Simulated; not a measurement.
Consider TiAl.

Input file:

```
crystal:
  lattice:
    - [2.8227088826, 0.0, 0.0]
    - [0.0, 2.8227088826, 0.0]
    - [0.0, 0.0, 4.0787252787]
  atoms:
    - { symbol: Ti, position: [0.0, 0.0, 0.0] }
    - { symbol: Al, position: [0.5, 0.5, 0.5] }
basis:
  ecutwfc: 520.0
kpoints:
  mp_grid: { grid: [18, 18, 12] }
hamiltonian:
  xc: pbesol
scf:
  occupations: { method: gaussian, width: 0.15 }
output:
  forces: true
  stress: true
  eigenvalues: true
  write_density: true
  write_potential: true
  elf: true
  volumetric_format: npy
```

Launched as:

```sh
dft run input.yaml --threads 1 --pin off --max-ram 2048MiB --backend cpu --events-out ev --progress --plain --runs-dir out
```

Below, planes, directions and counts refer to the conventional cell (a = 2.82 Å, b = 2.82 Å, c = 4.08 Å, α = 90.00°, β = 90.00°, γ = 90.00°).

Space group P4/mmm; computed pressure about −3 GPa in this cell; computed without spin polarisation.

The calculation used DFT PBEsol, scalar-relativistic, plane waves, PAW.

> Predict the valence pseudo-density and electron localisation function between the atoms.

Al–Al (2.82 Å): ρ at the midpoint is about 0.22 e/Å³; the ELF peaks at about 0.70 between the atoms.
Ti–Ti (2.82 Å): ρ is about 0.23 e/Å³ halfway; the ELF is about 0.30 at the midpoint: no shared electron pair shows on this line.
Ti–Al (2.85 Å): ρ at the midpoint is about 0.2 e/Å³; the ELF is about 0.35 at the midpoint.

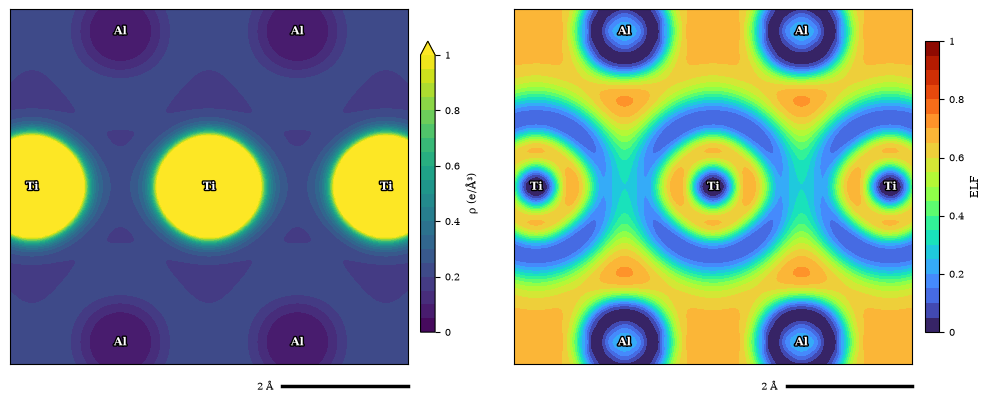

Computed valence pseudo-density and electron localisation function on the (101̄) plane of the conventional cell, in this order. 

In a PAW calculation such maps are meaningful between the atoms, not at the nuclei.

The PBEsol single point behind this (2 atoms in its input) took 6.2 s (wall time) on one thread of Intel Xeon 6975P-C (Granite Rapids), with a peak memory of 0.53 GiB. The host was shared with other jobs. The program was a development build.
